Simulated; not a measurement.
System: Sn₂ClF₃, space group R-3m, 6 atoms in the cell.

```
Sn Cl F
1.0
     2.72266    1.57193    6.26685
    -2.72266    1.57193    6.26685
     0.00000   -3.14385    6.26685
Sn Cl F
2 1 3
Cartesian
  0.0000 0.0000 14.2245
  0.0000 0.0000 4.5761
  0.0000 0.0000 0.0000
  -1.3613 0.7860 3.1334
  1.3613 0.7860 3.1334
  0.0000 -1.5719 3.1334
```

Level of theory: DFT PBE, scalar-relativistic, plane waves, PAW, no spin polarisation, 6×6×6 k mesh, Gaussian smearing of 0.02 eV.

What does the calculation give for the electronic structure? The path is Γ–T–H2|H0–L–Γ–S0|S2–F–Γ.

A semiconductor. The gap along this path is 2.79 eV and indirect, from the valence-band top at L to the conduction-band bottom at F; the smallest direct gap is 3.04 eV, at F. The top valence level at L is a single band, not degenerate (spin aside). The top valence band spans 0.6 eV and the lowest conduction band 1.5 eV. The direct gaps are 3.26 eV at Γ, 3.04 eV at F and 3.54 eV at L.

The structure is an invented one, so it need not be a known or stable phase.

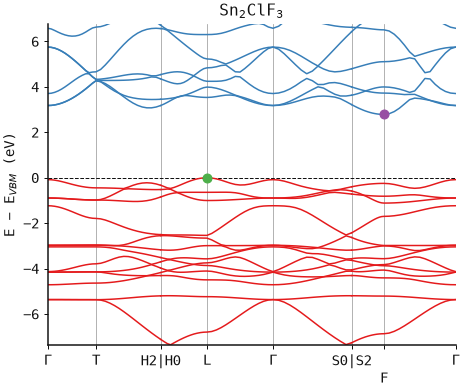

Band structure. Energies are counted from the top of the valence band.

The PBE single point behind this (6 atoms in its input) needed 99 s of wall time on one thread of Intel Xeon Platinum 8259CL (Skylake/Cascade Lake), with a peak memory of 0.74 GiB. Launch command: `dft run input.yaml --threads 1 --pin off --max-ram 2560MiB --backend cpu --events-out ev --progress --plain --runs-dir out`. The host was shared, so the time is rough. The program was a development build.
